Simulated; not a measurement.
**Single-point calculation, with input and output: CHBLiSe (charge +1)**

System: CHBLiSe, charge +1.
Method: RKS wB97M-V/def2-TZVPP.

The geometry comes from this level: PBE0-D4/def2-TZVP.

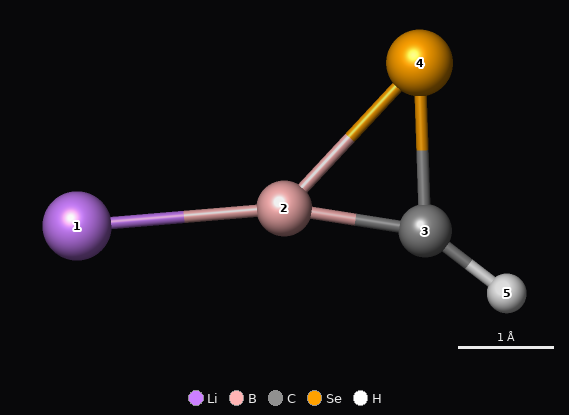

*The input geometry (ball-and-stick view, seen on its broad side; atoms are numbered from 1 in the order of the input). Sticks mark near contacts.*

Bond lengths as drawn: B–C 1.50 Å, B–Li 2.19 Å, B–Se 2.09 Å, C–H 1.08 Å and C–Se 1.77 Å.

**The input**
```yaml
crystal:
  periodic: [false, false, false]
  atoms:
    - {symbol: Li, position_ang: [-0.406370, -1.161581, 2.574063]}
    - {symbol: B, position_ang: [0.587553, -0.418307, 0.771333]}
    - {symbol: C, position_ang: [1.546360, -0.104356, -0.341736]}
    - {symbol: Se, position_ang: [0.126587, 0.820269, -0.851303]}
    - {symbol: H, position_ang: [2.513436, -0.202696, -0.819976]}
basis:
  gaussian: {orbitals: def2-TZVPP}
total_charge: 1
hamiltonian: {xc: {name: wB97M-V}}
```

Machine: 2 threads of Arm Neoverse V1, 95 GiB of memory available, shared host.

Launch command:
```bash
dft run in.yaml --threads 2 --pin off --events-out ev --progress --plain --max-ram 4352MiB
```

**Log**
```
Functional definition: wB97M-V
  name "wB97M-V"
  cite "Mardirossian & Head-Gordon, J. Chem. Phys. 144, 214110 (2016) doi:10.1063/1.4952647"
  cite "Becke, J. Chem. Phys. 107, 8554 (1997) doi:10.1063/1.475007"
  cite "Vydrov & Van Voorhis, J. Chem. Phys. 133, 244103 (2010) doi:10.1063/1.3521275"
  # Of w^i u^j: cxij and so on, Table III.
  parameter omega = 0.3/bohr
  parameter cx = 0.15
  parameter cx01 = 1.007
  parameter cx10 = 0.259
  parameter css00 = 0.443
  parameter css04 = -1.437
  parameter css10 = -4.535
  parameter css20 = -3.390
  parameter css43 = 4.278
  parameter cos00 = 1.000
  parameter cos10 = 1.358
  parameter cos20 = 2.924
  parameter cos21 = -8.812
  parameter cos60 = -1.390
  parameter cos61 = 9.142
  parameter b = 6.0
  parameter c = 0.01
  gx(w, u) = 1 - cx + cx01*u + cx10*w
  gss(w, u) = css00 + css04*u^4 + css10*w + css20*w^2 + css43*w^4*u^3
  gos(w, u) = cos00 + cos10*w + (cos20 + cos21*u)*w^2 + (cos60 + cos61*u)*w^6
  exchange = spin_sum(e_x_unif_sr(omega)*gx(b97_w, b97_u_x)) + cx*exact_x_sr(omega) + exact_x_lr(omega)
  correlation = spin_sum(e_c_pw_mod_same_spin*gss(b97_w, b97_u_same))
      + integral(e_c_pw_mod_opposite_spin*gos(b97_w_opposite, b97_u_opposite)) + vv10(b, c)
948 factors; their error is unknown
229 factors; integrals over basis functions are off by at most 4.7e-5 eV
mean field evaluation 1: about -67263.0925 eV, gradient 5.8e1 eV
mean field evaluation 2: about -67259.7971 eV, gradient 6.4e1 eV
mean field evaluation 4: about -67271.1366 eV, gradient 3.3e0 eV
mean field evaluation 8: about -67271.1516 eV, gradient 6.4e-2 eV
mean field evaluation 16: about -67271.3851 eV, gradient 5.6e-5 eV
mean field -67271.38505633 eV, -2472.1778026376 hartree, gradient 5.6e-5 eV, S^2 0.000000; 0 other end points of the search recorded, 0 dependent functions left out
reference -67271.38510094 eV, -2472.1778042771 hartree; 24, 24 occupied and 119, 119 virtual orbitals, 948 factors
Total energy: -67271.38510094 eV, -2472.1778042771 hartree
```

**Results in brief**

- outcome: converged
- total energy: −67271.3851 eV
- SCF solution under orbital rotations: stable
- wall time: 11 s (CPU time 19 s)
- peak memory: 0.38 GiB
